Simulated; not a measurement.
# Where the states of TlCl lie

TlCl in the cubic space group Pm3̄m, with a = 3.834 Å. Calculated with the r²SCAN functional (a plane-wave cutoff of 500 eV and 8 × 8 × 8 k-points); the density of states was taken on 12 × 12 × 12 k-points. Zero is the top of the valence band.

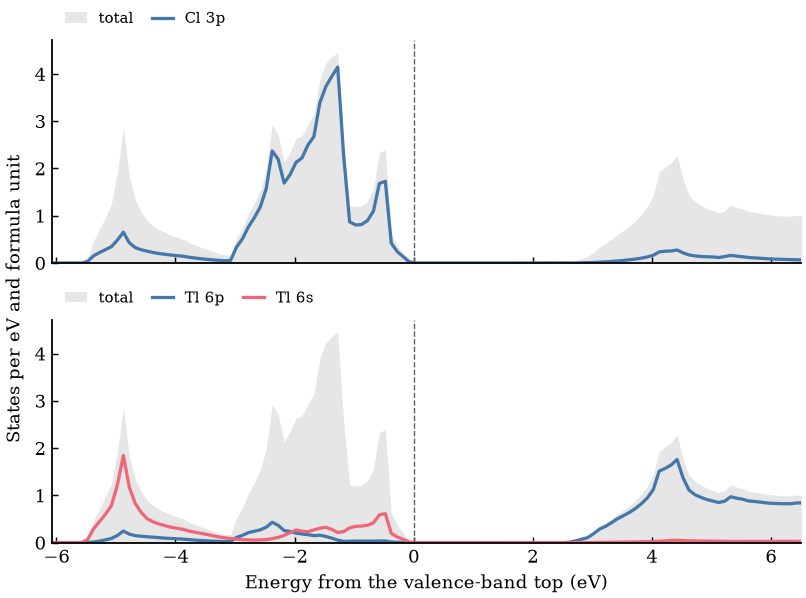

The uppermost 1 eV of the filled states is mostly Cl 3p (70 %) with Tl 6s (27 %). Above the gap of 2.5 eV, the first 1.5 eV of empty states are mainly Tl 6p (81 %). The tallest filled peak in the plot stands near −1.3 eV and is mainly Cl 3p (87 %).

r²SCAN as a rule gives too small a gap. Spin–orbit coupling is left out. It splits the 6p states of Tl by over 1 eV, which narrows such gaps, often by several tenths of an eV.

Run time: 8.2 s on 2 threads of Arm Neoverse V1, shared host (SCF, bands and DOS, r2SCAN, TlCl, 2 atoms, k-mesh 8×8×8, cutoff 500 eV, dense mesh 12×12×12).
